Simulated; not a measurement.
# Sr₂MgReO₆ seen along its three axes

Sr₂MgReO₆ (space group I4/m, No. 87), a = 5.604 Å and c = 8.015 Å. The picture shows the structure after relaxing cell and atoms with PBE.

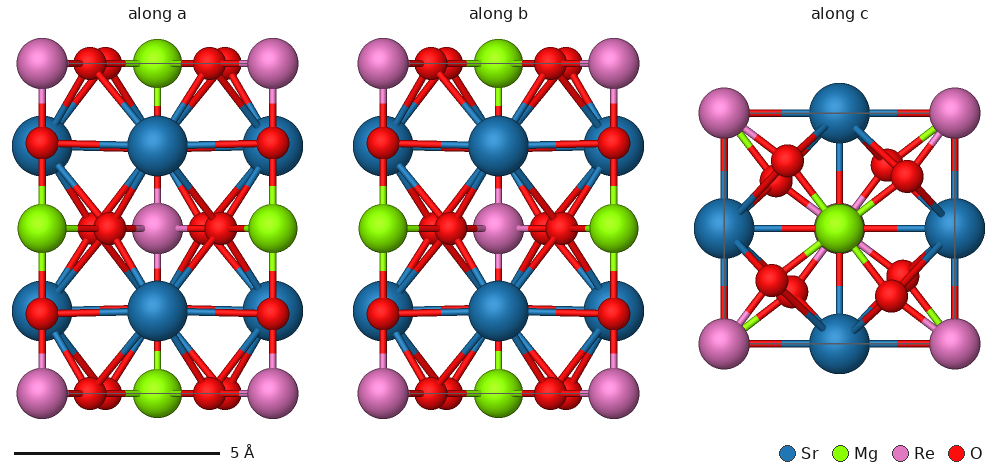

Down c the outline of the cell is a square, 5.60 Å on a side. The other two views show the cell's height c = 8.01 Å.

Atoms that lie behind one another merge in such a view: the 45 balls drawn show at 31 places down a, 31 places down b and 17 places down c.

Cost of the run (cell relaxation, PBE, spin-polarised, Sr2MgReO6, 10 atoms, k-mesh 8×8×8, cutoff 420 eV): 80 s of wall time on 8 threads of Arm Neoverse V2, shared host.
